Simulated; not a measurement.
# SrHfO₃: Seebeck coefficient of holes by PBEsol and r²SCAN

SrHfO₃ in the orthorhombic space group Imma, a = 5.768 Å, b = 8.099 Å and c = 5.786 Å. The same cell, computed in the unnamed code with PBEsol and r²SCAN; rigid bands, constant relaxation time.

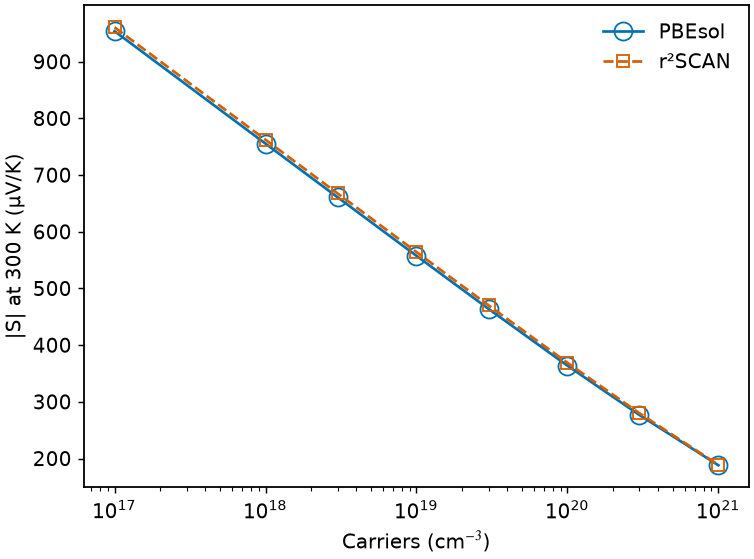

| functional | gap (eV) | |S| at 10²⁰ cm⁻³ (µV/K) |
| --- | --- | --- |
| PBEsol | 4.00 | 364 |
| r²SCAN | 4.67 | 369 |

The gap ranges from 4.00 to 4.67 eV, but |S| of holes at 10²⁰ cm⁻³ differs by only 5 µV/K: with one kind of carrier S depends on the shape of its own band edge, not on the gap. A crystal with so wide a gap can hardly be doped like this; the curves show what its bands alone would give. The bands have no spin–orbit coupling, which in a crystal with Hf shifts and splits the band edges somewhat. Whether SrHfO₃ takes this structure at room conditions isn't tested here.

Wall times in the study that this comes from, which may hold more runs than are used here (unnamed code, SrHfO3, 10 atoms, cutoff 600 eV), all on 4 threads of Arm Neoverse V2, shared host:

| run | level | k-mesh | dense mesh | runs | wall time |
| --- | --- | --- | --- | --- | --- |
| SCF | PBEsol | 4×4×4 | – | 1 | 5.2 s |
| cell relaxation | PBEsol | 6×6×6 | – | 2 | 35 to 75 s each |
| SCF, dense-mesh levels and bands, from a saved state | PBEsol | 6×6×6 | 8×8×8 | 1 | 35 s |
| SCF and states at listed k-points, from a saved state | PBEsol | 6×6×6 | – | 1 | 43 s |
| SCF | r2SCAN | 6×6×6 | – | 1 | 23 s |
| SCF, dense-mesh levels and bands, from a saved state | r2SCAN | 6×6×6 | 8×8×8 | 1 | 46 s |
| SCF and states at listed k-points, from a saved state | r2SCAN | 6×6×6 | – | 1 | 55 s |

Each time is that of one step. Some steps read the files of earlier runs, which need not all be listed here.
